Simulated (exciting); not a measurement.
# X-ray absorption near the F K edge of KAsF₆: the core exciton

KAsF₆, trigonal, space group R3̄ (No. 148); a = 7.348 Å and c = 7.274 Å. The all-electron program exciting solved the Bethe–Salpeter equation for the F K edge on LDA bands, with 44 empty bands on 3 × 3 × 3 k-points and a Lorentzian half width of 0.45 eV. The curves differ in how much of the interaction between the excited electron and the core hole they keep.

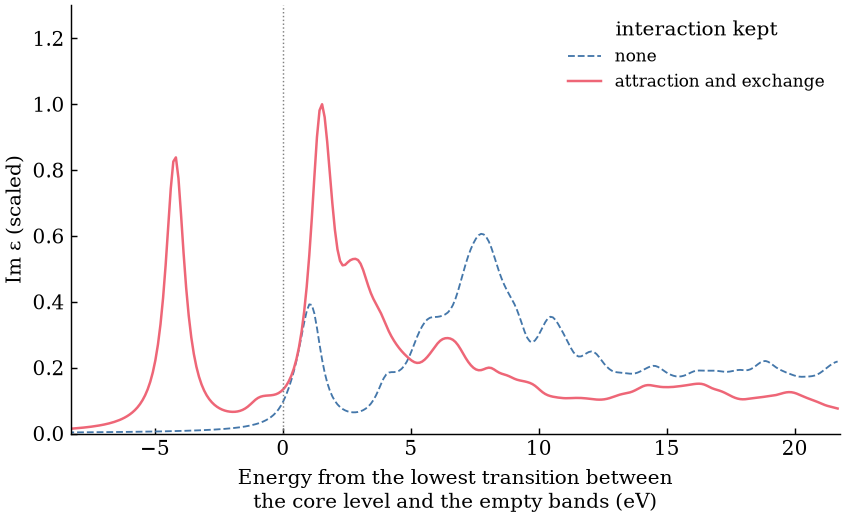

In the range drawn the curve without any interaction is highest at 7.8 eV, the one with the full interaction at 1.5 eV. Of the absorption drawn, the part below 3 eV rises from 12 to 48 %: the attraction between the electron and the hole moves weight down. The maximum at −4.2 eV lies under the onset: there the electron is bound to the core hole. On 27 k-points such energies aren't converged. Small wiggles at higher energy come partly from the coarse mesh.

Unless a measurement is named, the values are calculated.

Measured cost of this study's runs, whether or not they are used above (exciting, LDA, LAPW, KAsF6, 8 atoms, k-mesh 3×3×3), on shared hosts:

| run | empty bands | hardware | runs | wall time |
| --- | --- | --- | --- | --- |
| SCF | – | 4 MPI ranks of Arm Neoverse V1 | 2 | 3.4 to 8.2 min each |
| core-level BSE | 44 | 4 MPI ranks of Arm Neoverse V1 | 1 | 22 min |
| independent-particle core spectrum, from stored matrix elements | 44 | 4 threads of Arm Neoverse V1 | 1 | 3 s |

Each time is that of one step. Some steps read the files of earlier runs, which need not all be listed here.
